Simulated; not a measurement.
**KI: molecular dynamics (part 1 of 2)**

System: KI (Fm-3m, 2 atoms in the cell).
Method: DFT, PBEsol, plane waves, PAW, no spin polarisation.

The structure derives from an entry of the Crystallography Open Database. The geometry comes from this level: r2SCAN. It belongs to a series of runs on one base structure; here: NVT, Langevin thermostat at 1300 K. Figures and captions count atoms from 1; the log counts them from 0 in places.

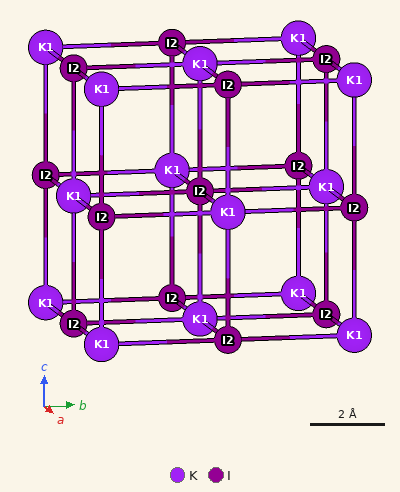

Figure 1. The starting structure (ball-and-stick view of the cell 4 times as large as that of the calculation, set on its symmetry axes, seen slightly off an axis; atoms are numbered from 1 in the order of the input). An atom can appear more than once, as a periodic image. Near neighbours in the periodic cell (some may lie outside the picture): K has 6 I at 3.54 Å; I has 6 K at 3.54 Å.

The input
```yaml
crystal:
  lattice:
    - [0.0, 3.5445661619, 3.5445661619]
    - [3.5445661619, 0.0, 3.5445661619]
    - [3.5445661619, 3.5445661619, 0.0]
  atoms:
    - { symbol: K, position: [0.0, 0.0, 0.0] }
    - { symbol: I, position: [0.5, 0.5, 0.5] }
kpoints:
  mp_grid: { grid: [4, 4, 4] }
hamiltonian:
  xc: pbesol
scf:
  occupations: { method: fermi_dirac, width: 0.112 }
md:
  ensemble: nvt_langevin
  temperature: 1300
  timestep: 1.5
  n_steps: 40
  initial_velocities: maxwell_boltzmann
  seed: 1931
```

Command:
```bash
dft run input.yaml --threads 4 --pin off --max-ram 3686MiB --backend cpu --events-out ev --progress --plain --runs-dir out
```

The program's output
```
Warning: md: disabling space-group detection — thermal motion breaks the input geometry's symmetry, so no spatial operation reduces the k-mesh or symmetrises the density; time reversal is kept, so that k and −k are solved as one point where they differ and the mesh holds both, and exact exchange and, on two spinor components, a DFT+U term hold to it where the run has them: on two components no moment then forms, and a state that bears one, which a typed moment (crystal.atoms[].spin; refused beside efield: under a hybrid functional) reaches, can lie lower, under hf by electronvolts; crystal.symmetry.detect: false (a key that needs symmetry detection or time reversal refuses this as the deck is read) with time_reversal: false beside it drops time reversal too
Engine: dft, aarch64-unknown-linux-gnu
Pseudopotentials: kind: paw
Pseudopotential: K, paw, valence charge 9, recommended cutoff 420 eV (normal), K.paw
Pseudopotential: I, paw, valence charge 17, recommended cutoff 420 eV (normal), I.paw
Functional definition: PBEsol
  exchange = pbesol_x
  correlation = pbesol_c
Crystal: 2 atoms, lattice volume = 89.067 Å³
Basis set: ecut = 420 eV, 1807 PW (Γ), exchange–correlation on 72×72×72 points (8 copies of the dense FFT grid, shifted against one another)
Bands: 17, of which v1, the nominal top of the filled ones, is band 13 counted from 1 (12 counted from 0)
Symmetry: 1 space group operations
k-points: 36 of 64 (time reversal used)
Non-local potential: K, projectors of the file, l = 0: 3, l = 1: 2, l = 2: 2
Non-local potential: I, projectors of the file, l = 0: 2, l = 1: 2, l = 2: 2, l = 3: 2
PAW form: soft (Blöchl's): semilocal exchange-correlation on the pseudo side does not see the compensation charge
PAW frozen core: K, regenerated for the run's functional, and the local potential with it (the file was generated under x = pbe(κ = 0.804, μ = 0.2195149727645171), c = pbe(β = 0.06672455060314922))
PAW frozen core: I, regenerated for the run's functional, and the local potential with it (the file was generated under x = pbe(κ = 0.804, μ = 0.2195149727645171), c = pbe(β = 0.06672455060314922))
PAW one-centre angular grid: K, 110 points (default); XC on 64 Gauss nodes
PAW one-centre angular grid: I, 590 points (default); XC on 64 Gauss nodes
Initial density: superposition of atomic densities (neutral atoms: chi_scale 0, normalization atom), corrected by the library's trained network
Initial wavefunctions: pseudopotential atomic-orbital guess
Functional: x = pbesol(κ = 0.804, μ = 0.12345679012345678), c = pbesol(β = 0.046)
SCF iter   1: F=—  HF=-8951.252071 eV  |F-HF|=—  |Δ(HF+E_count)|=         —  Δρ=1.76e-3  dr2=1.83e-3  ethr=1.77e-3  ⟨swp⟩=6.6  Hψ=3483  notcnv=0
preconditioner: auto → none  [insulator: Δε(μ)=3.792 eV  Ē_g=13.590 eV  σ=0.112 eV  W_gap=1.00  n_scr=14 (ndim 8)  ℏωp=14.7 eV  f_vac=0.141  D(μ)=0.00/eV (n_scr^D=0)  ε∞_Penn≈2.2]
SCF iter   2: F=—  HF=-8951.250456 eV  |F-HF|=—  |Δ(HF+E_count)|=   1.62e-3  Δρ=8.43e-4  dr2=4.27e-4  ethr=7.02e-6  ⟨swp⟩=2.3  Hψ=1373  notcnv=0
SCF iter   3: F=—  HF=-8951.250503 eV  |F-HF|=—  |Δ(HF+E_count)|=   4.78e-5  Δρ=3.75e-4  dr2=2.11e-4  ethr=1.64e-6  ⟨swp⟩=2.0  Hψ=1080  notcnv=0
SCF iter   4: F=—  HF=-8951.250407 eV  |F-HF|=—  |Δ(HF+E_count)|=   9.59e-5  Δρ=1.21e-4  dr2=8.81e-6  ethr=8.12e-7  ⟨swp⟩=2.2  Hψ=1080  notcnv=0
SCF iter   5: F=—  HF=-8951.250406 eV  |F-HF|=—  |Δ(HF+E_count)|=   1.71e-6  Δρ=2.26e-5  dr2=6.92e-7  ethr=3.39e-8  ⟨swp⟩=2.0  Hψ=1080  notcnv=0
SCF iter   6: F=—  HF=-8951.250407 eV  |F-HF|=—  |Δ(HF+E_count)|=   1.04e-6  Δρ=2.68e-6  dr2=1.04e-8  ethr=2.66e-9  ⟨swp⟩=2.0  Hψ=1080  notcnv=0
SCF iter   7: F=-8951.250407 eV  HF=-8951.250407 eV  |F-HF|=2.04e-10  |Δ(HF+E_count)|=  1.09e-11  Δρ=4.23e-7  dr2=2.40e-10  ethr=7.69e-12  ⟨swp⟩=5.0  Hψ=2297  notcnv=0
SCF 1 converged in 7 iterations: F = -8951.250407 eV  dr2 = 2.40e-10
  greatest PAW one-centre occupation: 0.999 electrons in one spin orbital (limit 2), on the I atom at site 1 (counted from 0), in its partial waves of l = 2
md step     0: t =     0.00 fs  T =   650.0 K  F+E_penalty+E_count = -8951.25040680 eV  E_kin = 0.168038 eV  (7 SCF iters)
Initial density: handed on by an earlier stage of this run
Initial wavefunctions: those handed on with the density
iter 1 solved again at ethr=1.37e-6 eV; its pass at ethr=3.10e-3 eV (dr2=3.56e-4 eV) is discarded
SCF iter   1: F=—  HF=-8951.250445 eV  |F-HF|=—  |Δ(HF+E_count)|=         —  Δρ=5.80e-4  dr2=4.03e-4  ethr=1.37e-6  ⟨swp⟩=2.5  Hψ=4181  notcnv=0
preconditioner: auto → none  [insulator: Δε(μ)=3.797 eV  Ē_g=13.607 eV  σ=0.112 eV  W_gap=1.00  n_scr=14 (ndim 8)  ℏωp=14.7 eV  f_vac=0.133  D(μ)=0.00/eV (n_scr^D=0)  ε∞_Penn≈2.2]
SCF iter   2: F=—  HF=-8951.250283 eV  |F-HF|=—  |Δ(HF+E_count)|=   1.62e-4  Δρ=1.37e-4  dr2=6.77e-6  ethr=1.37e-6  ⟨swp⟩=2.0  Hψ=724  notcnv=0
SCF iter   3: F=—  HF=-8951.250287 eV  |F-HF|=—  |Δ(HF+E_count)|=   3.72e-6  Δρ=5.96e-5  dr2=9.74e-7  ethr=2.61e-8  ⟨swp⟩=2.9  Hψ=912  notcnv=0
SCF iter   4: F=—  HF=-8951.250285 eV  |F-HF|=—  |Δ(HF+E_count)|=   1.87e-6  Δρ=5.78e-6  dr2=2.19e-8  ethr=3.75e-9  ⟨swp⟩=2.3  Hψ=873  notcnv=0
SCF iter   5: F=-8951.250285 eV  HF=-8951.250285 eV  |F-HF|=8.31e-10  |Δ(HF+E_count)|=   3.82e-9  Δρ=1.25e-6  dr2=7.85e-10  ethr=7.69e-12  ⟨swp⟩=5.0  Hψ=2443  notcnv=0
SCF 2 converged in 5 iterations: F = -8951.250285 eV  dr2 = 7.85e-10
md step     1: t =     1.50 fs  T =   800.5 K  F+E_penalty+E_count = -8951.25028519 eV  E_kin = 0.206946 eV  (5 SCF iters)
[... from here on the SCF iterations and repeated set-up lines of each step are left out, up to the last step ...]
SCF 3 converged in 5 iterations: F = -8951.249932 eV  dr2 = 1.49e-9
md step     2: t =     3.00 fs  T =   595.6 K  F+E_penalty+E_count = -8951.24993222 eV  E_kin = 0.153979 eV  (5 SCF iters)
SCF 4 converged in 5 iterations: F = -8951.249365 eV  dr2 = 1.21e-9
md step     3: t =     4.50 fs  T =   757.0 K  F+E_penalty+E_count = -8951.24936465 eV  E_kin = 0.195692 eV  (5 SCF iters)
SCF 5 converged in 5 iterations: F = -8951.248541 eV  dr2 = 1.80e-9
md step     4: t =     6.00 fs  T =   747.0 K  F+E_penalty+E_count = -8951.24854067 eV  E_kin = 0.193119 eV  (5 SCF iters)
SCF 6 converged in 5 iterations: F = -8951.247513 eV  dr2 = 2.77e-11
md step     5: t =     7.50 fs  T =   823.7 K  F+E_penalty+E_count = -8951.24751322 eV  E_kin = 0.212934 eV  (5 SCF iters)
SCF 7 converged in 5 iterations: F = -8951.246253 eV  dr2 = 2.29e-11
md step     6: t =     9.00 fs  T =   894.8 K  F+E_penalty+E_count = -8951.24625321 eV  E_kin = 0.231333 eV  (5 SCF iters)
SCF 8 converged in 3 iterations: F = -8951.244839 eV  dr2 = 1.44e-9
md step     7: t =    10.50 fs  T =   859.3 K  F+E_penalty+E_count = -8951.24483867 eV  E_kin = 0.222156 eV  (3 SCF iters)
SCF 9 converged in 4 iterations: F = -8951.243354 eV  dr2 = 1.08e-9
md step     8: t =    12.00 fs  T =   928.9 K  F+E_penalty+E_count = -8951.24335437 eV  E_kin = 0.240136 eV  (4 SCF iters)
SCF 10 converged in 4 iterations: F = -8951.241787 eV  dr2 = 5.10e-10
md step     9: t =    13.50 fs  T =   901.7 K  F+E_penalty+E_count = -8951.24178707 eV  E_kin = 0.233099 eV  (4 SCF iters)
SCF 11 converged in 5 iterations: F = -8951.240166 eV  dr2 = 1.00e-9
md step    10: t =    15.00 fs  T =   780.9 K  F+E_penalty+E_count = -8951.24016560 eV  E_kin = 0.201873 eV  (5 SCF iters)
SCF 12 converged in 5 iterations: F = -8951.238293 eV  dr2 = 9.70e-11
md step    11: t =    16.50 fs  T =   945.5 K  F+E_penalty+E_count = -8951.23829259 eV  E_kin = 0.244422 eV  (5 SCF iters)
SCF 13 converged in 4 iterations: F = -8951.236134 eV  dr2 = 1.23e-9
md step    12: t =    18.00 fs  T =   796.9 K  F+E_penalty+E_count = -8951.23613354 eV  E_kin = 0.206012 eV  (4 SCF iters)
SCF 14 converged in 4 iterations: F = -8951.233788 eV  dr2 = 2.20e-10
md step    13: t =    19.50 fs  T =   878.1 K  F+E_penalty+E_count = -8951.23378764 eV  E_kin = 0.227005 eV  (4 SCF iters)
SCF 15 converged in 4 iterations: F = -8951.231457 eV  dr2 = 1.70e-9
md step    14: t =    21.00 fs  T =   970.9 K  F+E_penalty+E_count = -8951.23145703 eV  E_kin = 0.250997 eV  (4 SCF iters)
SCF 16 converged in 4 iterations: F = -8951.229342 eV  dr2 = 2.24e-10
md step    15: t =    22.50 fs  T =   943.4 K  F+E_penalty+E_count = -8951.22934234 eV  E_kin = 0.243881 eV  (4 SCF iters)
SCF 17 converged in 4 iterations: F = -8951.227241 eV  dr2 = 3.99e-11
md step    16: t =    24.00 fs  T =   924.5 K  F+E_penalty+E_count = -8951.22724105 eV  E_kin = 0.238992 eV  (4 SCF iters)
SCF 18 converged in 4 iterations: F = -8951.224815 eV  dr2 = 5.01e-10
md step    17: t =    25.50 fs  T =  1161.3 K  F+E_penalty+E_count = -8951.22481462 eV  E_kin = 0.300229 eV  (4 SCF iters)
SCF 19 converged in 4 iterations: F = -8951.222201 eV  dr2 = 1.25e-10
md step    18: t =    27.00 fs  T =  1062.0 K  F+E_penalty+E_count = -8951.22220111 eV  E_kin = 0.274549 eV  (4 SCF iters)
SCF 20 converged in 4 iterations: F = -8951.219627 eV  dr2 = 1.96e-10
md step    19: t =    28.50 fs  T =  1237.8 K  F+E_penalty+E_count = -8951.21962652 eV  E_kin = 0.319993 eV  (4 SCF iters)
SCF 21 converged in 5 iterations: F = -8951.216791 eV  dr2 = 1.06e-9
md step    20: t =    30.00 fs  T =  1318.7 K  F+E_penalty+E_count = -8951.21679135 eV  E_kin = 0.340920 eV  (5 SCF iters)
SCF 22 converged in 4 iterations: F = -8951.213478 eV  dr2 = 1.54e-9
md step    21: t =    31.50 fs  T =  1442.7 K  F+E_penalty+E_count = -8951.21347755 eV  E_kin = 0.372961 eV  (4 SCF iters)
SCF 23 converged in 4 iterations: F = -8951.209943 eV  dr2 = 9.90e-10
md step    22: t =    33.00 fs  T =  1462.0 K  F+E_penalty+E_count = -8951.20994313 eV  E_kin = 0.377954 eV  (4 SCF iters)
SCF 24 converged in 4 iterations: F = -8951.206511 eV  dr2 = 1.15e-10
md step    23: t =    34.50 fs  T =  1499.2 K  F+E_penalty+E_count = -8951.20651092 eV  E_kin = 0.387575 eV  (4 SCF iters)
SCF 25 converged in 4 iterations: F = -8951.203120 eV  dr2 = 5.42e-11
md step    24: t =    36.00 fs  T =  1576.1 K  F+E_penalty+E_count = -8951.20312046 eV  E_kin = 0.407465 eV  (4 SCF iters)
SCF 26 converged in 4 iterations: F = -8951.199783 eV  dr2 = 1.31e-10
md step    25: t =    37.50 fs  T =  1741.7 K  F+E_penalty+E_count = -8951.19978253 eV  E_kin = 0.450275 eV  (4 SCF iters)
SCF 27 converged in 3 iterations: F = -8951.196638 eV  dr2 = 9.11e-10
md step    26: t =    39.00 fs  T =  1401.1 K  F+E_penalty+E_count = -8951.19663796 eV  E_kin = 0.362217 eV  (3 SCF iters)
SCF 28 converged in 4 iterations: F = -8951.193394 eV  dr2 = 6.76e-10
md step    27: t =    40.50 fs  T =  1316.0 K  F+E_penalty+E_count = -8951.19339442 eV  E_kin = 0.340211 eV  (4 SCF iters)
SCF 29 converged in 4 iterations: F = -8951.189691 eV  dr2 = 4.41e-10
md step    28: t =    42.00 fs  T =  1254.3 K  F+E_penalty+E_count = -8951.18969139 eV  E_kin = 0.324263 eV  (4 SCF iters)
SCF 30 converged in 3 iterations: F = -8951.186118 eV  dr2 = 1.82e-9
md step    29: t =    43.50 fs  T =  1041.2 K  F+E_penalty+E_count = -8951.18611783 eV  E_kin = 0.269179 eV  (3 SCF iters)
SCF 31 converged in 5 iterations: F = -8951.182867 eV  dr2 = 7.64e-10
md step    30: t =    45.00 fs  T =  1002.3 K  F+E_penalty+E_count = -8951.18286717 eV  E_kin = 0.259110 eV  (5 SCF iters)
SCF 32 converged in 4 iterations: F = -8951.179578 eV  dr2 = 9.26e-10
md step    31: t =    46.50 fs  T =  1054.7 K  F+E_penalty+E_count = -8951.17957811 eV  E_kin = 0.272662 eV  (4 SCF iters)
SCF 33 converged in 5 iterations: F = -8951.176176 eV  dr2 = 5.31e-11
md step    32: t =    48.00 fs  T =   991.0 K  F+E_penalty+E_count = -8951.17617575 eV  E_kin = 0.256198 eV  (5 SCF iters)
SCF 34 converged in 4 iterations: F = -8951.172770 eV  dr2 = 1.28e-9
md step    33: t =    49.50 fs  T =   925.2 K  F+E_penalty+E_count = -8951.17276990 eV  E_kin = 0.239188 eV  (4 SCF iters)
SCF 35 converged in 4 iterations: F = -8951.169113 eV  dr2 = 1.84e-10
md step    34: t =    51.00 fs  T =   866.3 K  F+E_penalty+E_count = -8951.16911325 eV  E_kin = 0.223967 eV  (4 SCF iters)
SCF 36 converged in 4 iterations: F = -8951.165485 eV  dr2 = 3.85e-10
md step    35: t =    52.50 fs  T =   622.0 K  F+E_penalty+E_count = -8951.16548479 eV  E_kin = 0.160805 eV  (4 SCF iters)
SCF 37 converged in 4 iterations: F = -8951.162559 eV  dr2 = 7.31e-11
md step    36: t =    54.00 fs  T =   496.6 K  F+E_penalty+E_count = -8951.16255865 eV  E_kin = 0.128389 eV  (4 SCF iters)
SCF 38 converged in 4 iterations: F = -8951.160003 eV  dr2 = 1.85e-10
md step    37: t =    55.50 fs  T =   715.9 K  F+E_penalty+E_count = -8951.16000313 eV  E_kin = 0.185062 eV  (4 SCF iters)
SCF 39 converged in 4 iterations: F = -8951.157296 eV  dr2 = 8.62e-10
md step    38: t =    57.00 fs  T =   624.6 K  F+E_penalty+E_count = -8951.15729603 eV  E_kin = 0.161481 eV  (4 SCF iters)
SCF 40 converged in 4 iterations: F = -8951.154605 eV  dr2 = 2.02e-10
md step    39: t =    58.50 fs  T =   534.4 K  F+E_penalty+E_count = -8951.15460473 eV  E_kin = 0.138144 eV  (4 SCF iters)
iter 1 solved again at ethr=3.91e-7 eV; its pass at ethr=3.10e-3 eV (dr2=1.02e-4 eV) is discarded
SCF iter   1: F=—  HF=-8951.152298 eV  |F-HF|=—  |Δ(HF+E_count)|=         —  Δρ=2.79e-4  dr2=5.63e-5  ethr=3.91e-7  ⟨swp⟩=2.6  Hψ=4350  notcnv=0
preconditioner: auto → none  [insulator: Δε(μ)=3.840 eV  Ē_g=13.567 eV  σ=0.112 eV  W_gap=1.00  n_scr=14 (ndim 8)  ℏωp=14.7 eV  f_vac=0.146  D(μ)=0.00/eV (n_scr^D=0)  ε∞_Penn≈2.2]
SCF iter   2: F=—  HF=-8951.152280 eV  |F-HF|=—  |Δ(HF+E_count)|=   1.74e-5  Δρ=1.27e-4  dr2=3.75e-6  ethr=2.17e-7  ⟨swp⟩=2.0  Hψ=1044  notcnv=0
SCF iter   3: F=—  HF=-8951.152281 eV  |F-HF|=—  |Δ(HF+E_count)|=   7.78e-7  Δρ=5.67e-5  dr2=6.88e-7  ethr=1.44e-8  ⟨swp⟩=2.0  Hψ=987  notcnv=0
SCF iter   4: F=—  HF=-8951.152282 eV  |F-HF|=—  |Δ(HF+E_count)|=   6.91e-7  Δρ=2.48e-5  dr2=1.65e-7  ethr=2.65e-9  ⟨swp⟩=2.1  Hψ=867  notcnv=0
SCF iter   5: F=—  HF=-8951.152282 eV  |F-HF|=—  |Δ(HF+E_count)|=   1.29e-8  Δρ=5.18e-6  dr2=6.41e-9  ethr=6.35e-10  ⟨swp⟩=2.8  Hψ=1078  notcnv=0
SCF iter   6: F=-8951.152282 eV  HF=-8951.152282 eV  |F-HF|=4.55e-11  |Δ(HF+E_count)|=   1.24e-9  Δρ=6.23e-7  dr2=1.19e-10  ethr=7.69e-12  ⟨swp⟩=4.3  Hψ=2118  notcnv=0
SCF 41 converged in 6 iterations: F = -8951.152282 eV  dr2 = 1.19e-10
md step    40: t =    60.00 fs  T =   373.6 K  F+E_penalty+E_count = -8951.15228163 eV  E_kin = 0.096581 eV  (6 SCF iters)
```

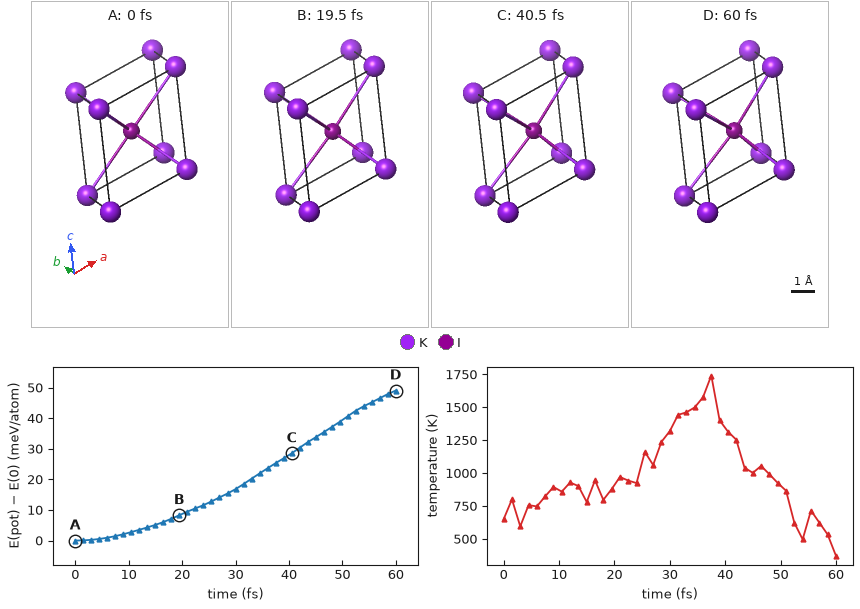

Figure 2. Frames of the molecular dynamics (ball-and-stick, reduced simulation cell, seen slightly off an axis) above the curves, on which the letters mark them. The trajectory kept here has 41 frames over 60 fs. The temperature starts at 650 K, ranges from 374 to 1742 K and averages 1060 K over the second half. The potential energy ends 49.1 meV/atom above its first value. With the common drift removed, the root-mean-square displacement is 0.22 Å.

```
SCF converged after 6 iterations
Free energy (F): -8951.152282 eV
Harris-Foulkes:  -8951.152282 eV  (|F-HF|=4.55e-11)
Internal energy: -8951.152282 eV  (E = F + TS)
E sigma→0 (E₀):  -8951.152282 eV
Entropy (-TS):   -0.000000 eV (-0.000 meV/atom)
Fermi energy:    4.118590 eV
--- Per-component energies (eV) ---
  E_band       = -524.716413
  E_kinetic    = 443.360373
  E_local      = -2864.210727  (includes V_loc(G=0)·N_el)
  E_nonlocal   = -74.535400
  E_hartree    = 1355.400305
  E_xc         = -260.657918
  E_vxc        = -292.117368  (∫ρ·V_xc dr)
  E_paw        = -5499.279138  (= ΣΔE_a)
  E_vpaw       = -448.013940  (= ΣTr[D̂ρ^β])
  E_aug_tail   = 0.000014  (compensation charges beyond the density's cutoff)
  E_ewald      = -2051.749817
  E_core_change = 0.520027  (= ΣΔE_core)
  E_smearing   = -0.000000  (= −TS)
  E_closure    = -0.000000  (closes the sum)
  Σ components = -8951.152282   (vs F -8951.152282, Δ=0.00e0)
--- Forces (eV/Å), atoms counted from 1 ---
  atom   1  K      0.00397499     0.14094809     0.50719446
  atom   2  I     -0.00397705    -0.14094425    -0.50720284
  max |Σ_I F_I| component: 8.38e-6 eV/Å
--- MD trajectory: 40 steps, t = 0.0 → 60.0 fs ---
  final state: T = 373.6 K   F+E_penalty+E_count = -8951.15228163 eV   E_kin = 0.096581 eV
```

Run time: the PBEsol dynamics run behind this (2 atoms in its input) took 43 s on 4 threads of Arm Neoverse V1, with a peak memory of 0.44 GiB. The host was shared, so the time is rough. The program was a development build.
